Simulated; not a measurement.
# Relaxation around a K interstitial in KF

A K interstitial in KF, a crystal with space group Fm3̄m: charge state −1, in a supercell of 55 atoms. The atoms were relaxed with PBEsol.

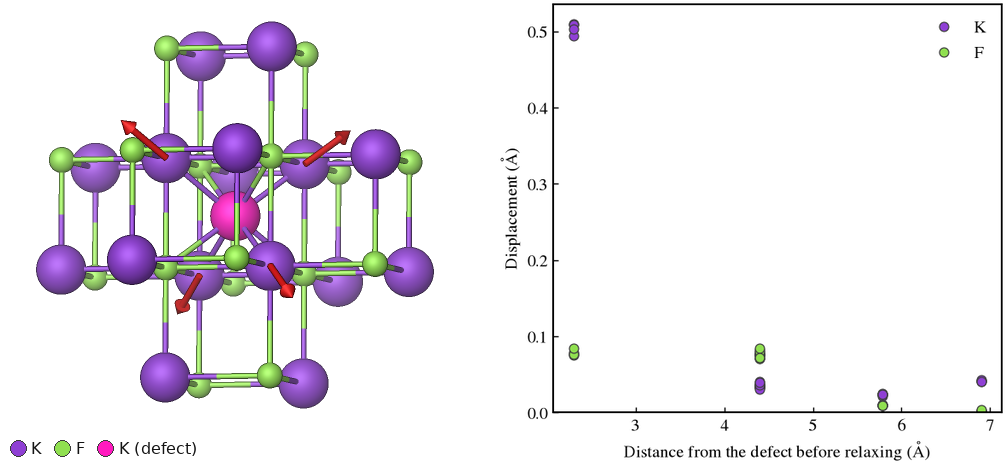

Left: the surroundings of the defect before relaxing, with arrows 3 times as long as the displacements. Right: how far each other atom moves.

The nearest neighbours of the K atom are four F and four K. Their distance from it grows from 2.30 to 2.59 Å on average. They don't all do so alike: afterwards they lie between 2.37 and 2.80 Å away. The largest displacement of another atom is 0.51 Å; beyond 5.6 Å, half the shortest distance between a defect and its periodic image, no atom moves by more than 0.05 Å.

Measured cost: 64 s on 4 threads of Arm Neoverse V1, shared host (relaxation of atoms, PBEsol, K28F27, 55 atoms, charge -1, k-mesh 1×1×1, cutoff 420 eV).
